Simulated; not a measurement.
# The series with 30 electrons, Zn to Og⁸⁸⁺

Aim: how levels and radii change as the nucleus grows at a fixed number of electrons, all in [Ar] 3d10 4s2.

Program: a radial shooting solver on a logarithmic mesh, Libxc functionals. Level of theory: scalar-relativistic Kohn-Sham, r2SCAN, spin-unpolarised, spherical densities, finite nucleus. These are calculated values, not measurements, unless marked.

## (1) What is computed

```
electrons     : 30
ions          : Zn, Sr⁸⁺, Pd¹⁶⁺, Xe²⁴⁺, Sm³²⁺, Yb⁴⁰⁺, Pt⁴⁸⁺, Rn⁵⁶⁺, Pu⁶⁴⁺, No⁷²⁺, Ds⁸⁰⁺, Og⁸⁸⁺
configuration : [Ar] 3d10 4s2
```

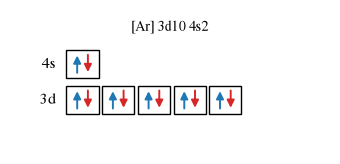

The shells outside the core, filled by Hund's rule for the drawing.

In the logs a row gives level, spin channel, occupation and eigenvalue; Etot, Ekin, Encl (electron-nucleus), Eh (Hartree) and Exc are energies, all in hartree; err is the last residual, it the number of iterations.

## (2) Zn

Settings of this run:

```text
Z 30
configuration [Ar] 3d10 4s2
relativity scalar-relativistic
functional r2scan,r2scan
spin unpolarised
nucleus finite rms 3.9283 fm
c 137.035999084
```

Run with:

```sh
$ python run_ks.py task.json out
```

The same process makes all the runs of this session.

The log of the run:

```text
1s      1   2.0000        -351.11393553
2s      1   2.0000         -42.96982919
2p      1   6.0000         -37.17773648
3s      1   2.0000          -4.90686373
3p      1   6.0000          -3.16281566
3d      1  10.0000          -0.38444445
4s      1   2.0000          -0.22858149
Etot -1796.2985742669762
Ekin 1824.9338304978703
Encl -4328.76494457811
Eh 779.3260018738922
Exc -71.79346206062849
err 5.243068935174138e-07
it 16
```

The top filled level is 4s, -6.220 eV.

Sizes of the orbitals, from the radial functions (bohr):

| level | occupation | energy (eV) | <r> | outermost maximum (interpolated) | 90 % within | nodes |
| --- | --- | --- | --- | --- | --- | --- |
| 1s | 2 | -9554.3 | 0.05032 | 0.0329 | 0.0899 | 0 |
| 2s | 2 | -1169.3 | 0.2258 | 0.189 | 0.349 | 1 |
| 2p | 6 | -1011.7 | 0.1982 | 0.152 | 0.324 | 0 |
| 3s | 2 | -133.52 | 0.6804 | 0.587 | 1.02 | 2 |
| 3p | 6 | -86.065 | 0.7132 | 0.592 | 1.10 | 1 |
| 3d | 10 | -10.461 | 0.9074 | 0.569 | 1.60 | 0 |
| 4s | 2 | -6.220 | 2.649 | 2.11 | 4.09 | 3 |

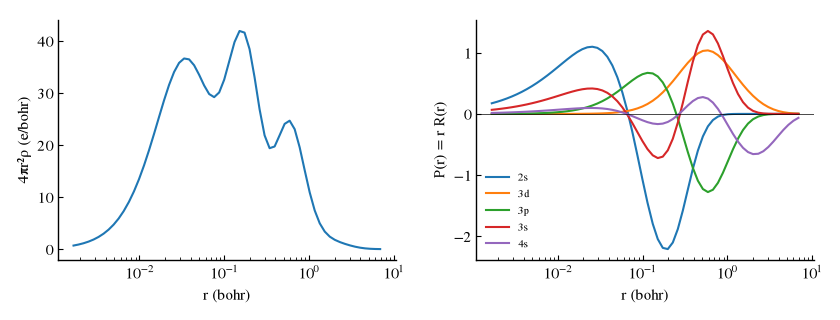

Radial density (left) and radial functions of outer levels (right).

## (3) Sr⁸⁺

Settings of this run:

```text
Z 38
configuration [Ar] 3d10 4s2 4p0 5s0 4d0
relativity scalar-relativistic
functional r2scan,r2scan
spin unpolarised
nucleus finite rms 4.224 fm
c 137.035999084
```

The log of the run:

```text
1s      1   2.0000        -592.05497645
2s      1   2.0000         -84.72492089
2p      1   6.0000         -75.74854280
3s      1   2.0000         -17.24168429
3p      1   6.0000         -14.30354798
3d      1  10.0000          -9.46934211
4s      1   2.0000          -5.54419928
4p      1   0.0000          -4.70212728
5s      1   0.0000          -2.42885034
4d      1   0.0000          -3.38747263
Etot -3161.539141832736
Ekin 3242.788851358757
Encl -7469.428095833285
Eh 1166.5712633142075
Exc -101.47116067241554
err 8.636574156912627e-07
it 13
```

It took 0.12 s on 1 thread of Arm Neoverse N1, shared host; peak memory 0.23 GiB.

4s is the highest filled level (-150.87 eV).

## (4) Pd¹⁶⁺

Settings of this run:

```text
Z 46
configuration [Ar] 3d10 4s2 4p0 5s0 4d0
relativity scalar-relativistic
functional r2scan,r2scan
spin unpolarised
nucleus finite rms 4.5318 fm
c 137.035999084
```

The log of the run:

```text
1s      1   2.0000        -904.94136782
2s      1   2.0000        -145.22379856
2p      1   6.0000        -131.67303908
3s      1   2.0000         -37.88730562
3p      1   6.0000         -33.37674983
3d      1  10.0000         -26.28375346
4s      1   2.0000         -15.39760869
4p      1   0.0000         -13.85078375
5s      1   0.0000          -7.93188853
4d      1   0.0000         -11.46273462
Etot -4951.03867754158
Ekin 5139.357220941962
Encl -11501.346679141365
Eh 1541.9974202312806
Exc -131.04663957345727
err 2.247611083117234e-06
it 12
```

Run time: 0.11 s. Hardware: 1 thread of Arm Neoverse N1, shared host; peak memory 0.23 GiB.

Highest occupied level: 4s at -418.99 eV.

## (5) Xe²⁴⁺

Settings of this run:

```text
Z 54
configuration [Ar] 3d10 4s2 4p0 5s0 4d0
relativity scalar-relativistic
functional r2scan,r2scan
spin unpolarised
nucleus finite rms 4.7859 fm
c 137.035999084
```

The log of the run:

```text
1s      1   2.0000       -1293.51881593
2s      1   2.0000        -225.11147584
2p      1   6.0000        -204.81471299
3s      1   2.0000         -66.66858173
3p      1   6.0000         -60.04104443
3d      1  10.0000         -50.39175975
4s      1   2.0000         -29.66807591
4p      1   0.0000         -27.23589885
5s      1   0.0000         -16.22734033
4d      1   0.0000         -23.69793549
Etot -7179.8689011256265
Ekin 7563.437710148364
Encl -16502.037606968574
Eh 1919.9423956019657
Exc -161.21139990738249
err 4.082972464981505e-06
it 11
```

Run time: 0.11 s. Hardware: 1 thread of Arm Neoverse N1, shared host; peak memory 0.23 GiB.

Highest occupied level: 4s at -807.31 eV.

## (6) Sm³²⁺

Settings of this run:

```text
Z 62
configuration [Ar] 3d10 4s2 4p0 5s0 4d0
relativity scalar-relativistic
functional r2scan,r2scan
spin unpolarised
nucleus finite rms 5.0819 fm
c 137.035999084
```

The log of the run:

```text
1s      1   2.0000       -1763.26016078
2s      1   2.0000        -325.89952646
2p      1   6.0000        -295.55015058
3s      1   2.0000        -103.98442204
3p      1   6.0000         -94.40200029
3d      1  10.0000         -81.74520378
4s      1   2.0000         -48.50097436
4p      1   0.0000         -44.88523540
5s      1   0.0000         -27.36486028
4d      1   0.0000         -40.04360852
Etot -9869.487776804368
Ekin 10584.62456417814
Encl -22566.339998177333
Eh 2304.4990072420874
Exc -192.27135004726378
err 4.033507214649794e-06
it 10
```

Run time: 0.1 s. Hardware: 1 thread of Arm Neoverse N1, shared host; peak memory 0.23 GiB.

Highest occupied level: 4s at -1319.8 eV.

## (7) Yb⁴⁰⁺

Settings of this run:

```text
Z 70
configuration [Ar] 3d10 4s2 4p0 5s0 4d0
relativity scalar-relativistic
functional r2scan,r2scan
spin unpolarised
nucleus finite rms 5.3108 fm
c 137.035999084
```

The log of the run:

```text
1s      1   2.0000       -2321.52051382
2s      1   2.0000        -449.75238758
2p      1   6.0000        -404.42858476
3s      1   2.0000        -150.47014492
3p      1   6.0000        -136.66682712
3d      1  10.0000        -120.36524643
4s      1   2.0000         -72.14531219
4p      1   0.0000         -66.88518705
5s      1   0.0000         -41.45878286
4d      1   0.0000         -60.50610068
Etot -13048.208984385721
Ekin 14300.567925046886
Encl -29822.78530325342
Eh 2698.526027763435
Exc -224.51763394262372
err 5.364220076318838e-06
it 9
```

Wall time 0.1 s (1 thread of Arm Neoverse N1, shared host); peak memory 0.23 GiB.

The top filled level is 4s, -1963.2 eV.

## (8) Pt⁴⁸⁺

Settings of this run:

```text
Z 78
configuration [Ar] 3d10 4s2 4p0 5s0 4d0
relativity scalar-relativistic
functional r2scan,r2scan
spin unpolarised
nucleus finite rms 5.427 fm
c 137.035999084
```

The log of the run:

```text
1s      1   2.0000       -2978.17983338
2s      1   2.0000        -599.66023461
2p      1   6.0000        -532.13258840
3s      1   2.0000        -207.01496330
3p      1   6.0000        -187.10905973
3d      1  10.0000        -166.30337405
4s      1   2.0000        -100.95312860
4p      1   0.0000         -93.35695024
5s      1   0.0000         -58.67704375
4d      1   0.0000         -85.11478111
Etot -16753.15114568178
Ekin 18850.40380384092
Encl -38450.053631878094
Eh 3104.79112649152
Exc -258.2924441361239
err 3.6473572596878065e-06
it 9
```

Run time: 0.1 s. Hardware: 1 thread of Arm Neoverse N1, shared host; peak memory 0.23 GiB.

The top filled level is 4s, -2747.1 eV.

## (9) Rn⁵⁶⁺

Settings of this run:

```text
Z 86
configuration [Ar] 3d10 4s2 4p0 5s0 4d0
relativity scalar-relativistic
functional r2scan,r2scan
spin unpolarised
nucleus finite rms 5.6915 fm
c 137.035999084
```

The log of the run:

```text
1s      1   2.0000       -3746.44028932
2s      1   2.0000        -779.73925064
2p      1   6.0000        -679.47405489
3s      1   2.0000        -274.83781111
3p      1   6.0000        -246.06362560
3d      1  10.0000        -219.63074462
4s      1   2.0000        -135.40483267
4p      1   0.0000        -124.45182694
5s      1   0.0000         -79.25013001
4d      1   0.0000        -113.91299537
Etot -21032.863603114336
Ekin 24434.666128851495
Encl -48699.87349068027
Eh 3526.3746701534938
Exc -294.03091143905425
err 2.6715725412944445e-06
it 9
```

Wall time 0.1 s (1 thread of Arm Neoverse N1, shared host); peak memory 0.23 GiB.

Highest occupied level: 4s at -3684.6 eV.

## (10) Pu⁶⁴⁺

Settings of this run:

```text
Z 94
configuration [Ar] 3d10 4s2 4p0 5s0 4d0
relativity scalar-relativistic
functional r2scan,r2scan
spin unpolarised
nucleus finite rms 5.8948 fm
c 137.035999084
```

The log of the run:

```text
1s      1   2.0000       -4644.71128097
2s      1   2.0000        -995.82602302
2p      1   6.0000        -847.39654753
3s      1   2.0000        -355.64313356
3p      1   6.0000        -313.92846585
3d      1  10.0000        -280.43297453
4s      1   2.0000        -176.16362518
4p      1   0.0000        -160.35084018
5s      1   0.0000        -103.49541671
4d      1   0.0000        -146.95405887
Etot -25953.036836082116
Ekin 31358.11613457751
Encl -60945.87344606372
Eh 3967.0560807532333
Exc -332.3356053491415
err 1.3648224928302787e-06
it 10
```

Run time: 0.11 s. Hardware: 1 thread of Arm Neoverse N1, shared host; peak memory 0.23 GiB.

The top filled level is 4s, -4793.7 eV.

## (11) No⁷²⁺

Settings of this run:

```text
Z 102
configuration [Ar] 3d10 4s2 4p0 5s0 4d0
relativity scalar-relativistic
functional r2scan,r2scan
spin unpolarised
nucleus finite rms 5.8989 fm
c 137.035999084
```

The log of the run:

```text
1s      1   2.0000       -5699.62947062
2s      1   2.0000       -1256.50060371
2p      1   6.0000       -1036.98082865
3s      1   2.0000        -451.88938946
3p      1   6.0000        -391.16899482
3d      1  10.0000        -348.80641431
4s      1   2.0000        -224.16936849
4p      1   0.0000        -201.26584398
5s      1   0.0000        -131.86260427
4d      1   0.0000        -184.29858687
Etot -31605.78503020295
Ekin 40110.54764829531
Encl -75774.0405069548
Eh 4431.8090930715725
Exc -374.10126461503455
err 1.2050546188864583e-06
it 10
```

It took 0.11 s on 1 thread of Arm Neoverse N1, shared host; peak memory 0.23 GiB.

Highest occupied level: 4s at -6100.0 eV.

## (12) Ds⁸⁰⁺

Settings of this run:

```text
Z 110
configuration [Ar] 3d10 4s2 4p0 5s0 4d0
relativity scalar-relativistic
functional r2scan,r2scan
spin unpolarised
nucleus finite rms 6.0522 fm
c 137.035999084
```

The log of the run:

```text
1s      1   2.0000       -6948.11583627
2s      1   2.0000       -1574.26548623
2p      1   6.0000       -1249.46652074
3s      1   2.0000        -567.09593667
3p      1   6.0000        -478.32889878
3d      1  10.0000        -424.85849693
4s      1   2.0000        -280.74240839
4p      1   0.0000        -247.44338791
5s      1   0.0000        -164.99477758
4d      1   0.0000        -226.01422504
Etot -38117.46888188877
Ekin 51464.826535831635
Encl -94088.82497209404
Eh 4927.185914337703
Exc -420.65635996407013
err 7.146908378822475e-07
it 11
```

Wall time 0.12 s (1 thread of Arm Neoverse N1, shared host); peak memory 0.23 GiB.

The top filled level is 4s, -7639.4 eV.

## (13) Og⁸⁸⁺

Settings of this run:

```text
Z 118
configuration [Ar] 3d10 4s2 4p0 5s0 4d0
relativity scalar-relativistic
functional r2scan,r2scan
spin unpolarised
nucleus finite rms 6.1352 fm
c 137.035999084
```

The log of the run:

```text
1s      1   2.0000       -8448.27752625
2s      1   2.0000       -1968.95177348
2p      1   6.0000       -1486.24386526
3s      1   2.0000        -706.69033978
3p      1   6.0000        -576.03265847
3d      1  10.0000        -508.69956794
4s      1   2.0000        -347.86597025
4p      1   0.0000        -299.16591069
5s      1   0.0000        -203.90488895
4d      1   0.0000        -272.17443525
Etot -45680.89132669781
Ekin 66801.13476336777
Encl -117470.68964986212
Eh 5462.931609894969
Exc -474.2680500984286
err 6.821888131002163e-07
it 11
```

It took 0.13 s on 1 thread of Arm Neoverse N1, shared host; peak memory 0.23 GiB.

4s is the highest filled level (-9465.9 eV).

## (14) Summary of results

| ion | E (hartree) | ε(2p) (eV) | ε(3s) (eV) | ε(3p) (eV) | ε(3d) (eV) | ε(4s) (eV) | <r>(4s) (bohr) |
| --- | --- | --- | --- | --- | --- | --- | --- |
| Zn | -1796.29857 | -1011.7 | -133.52 | -86.065 | -10.461 | -6.220 | 2.649 |
| Sr⁸⁺ | -3161.53914 | -2061.2 | -469.17 | -389.22 | -257.67 | -150.87 | 1.202 |
| Pd¹⁶⁺ | -4951.03868 | -3583.0 | -1031.0 | -908.23 | -715.22 | -418.99 | 0.8258 |
| Xe²⁴⁺ | -7179.86890 | -5573.3 | -1814.1 | -1633.8 | -1371.2 | -807.31 | 0.6317 |
| Sm³²⁺ | -9869.4878 | -8042.3 | -2829.6 | -2568.8 | -2224.4 | -1319.8 | 0.5104 |
| Yb⁴⁰⁺ | -13048.2090 | -11005.1 | -4094.5 | -3718.9 | -3275.3 | -1963.2 | 0.4263 |
| Pt⁴⁸⁺ | -16753.1511 | -14480.1 | -5633.2 | -5091.5 | -4525.3 | -2747.1 | 0.3640 |
| Rn⁵⁶⁺ | -21032.8636 | -18489.4 | -7478.7 | -6695.7 | -5976.5 | -3684.6 | 0.3156 |
| Pu⁶⁴⁺ | -25953.0368 | -23059 | -9677.5 | -8542.4 | -7631.0 | -4793.7 | 0.2765 |
| No⁷²⁺ | -31605.7850 | -28218 | -12296.5 | -10644.3 | -9491.5 | -6100.0 | 0.2439 |
| Ds⁸⁰⁺ | -38117.4689 | -34000 | -15431.5 | -13016.0 | -11561.0 | -7639.4 | 0.2160 |
| Og⁸⁸⁺ | -45680.8913 | -40443 | -19230.0 | -15674.6 | -13842.4 | -9465.9 | 0.1914 |

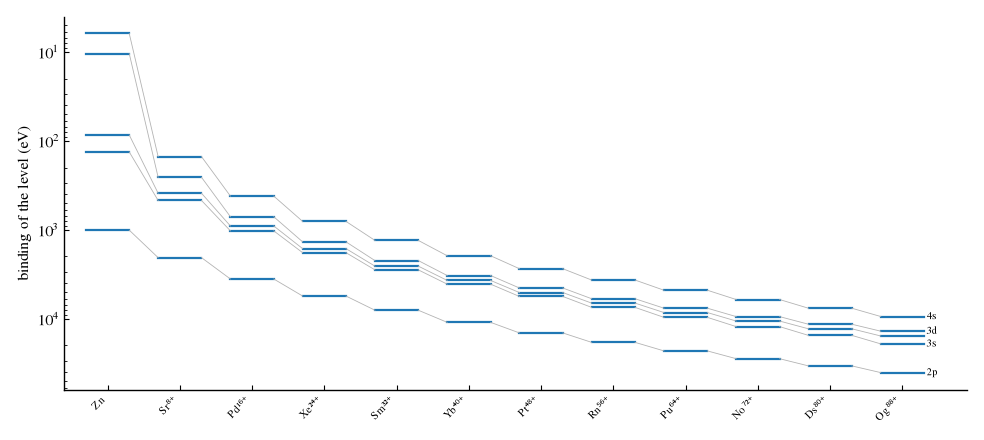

The outer levels along the series, on a logarithmic scale; empty levels red.

Between Zn and Og⁸⁸⁺, 4s binds 1522 times more strongly and its mean radius falls by a factor 13.8. The order of these tabulated levels, which need not hold every outer shell, does not change along the series. The configuration is held, so it need not be the ground state of every ion.
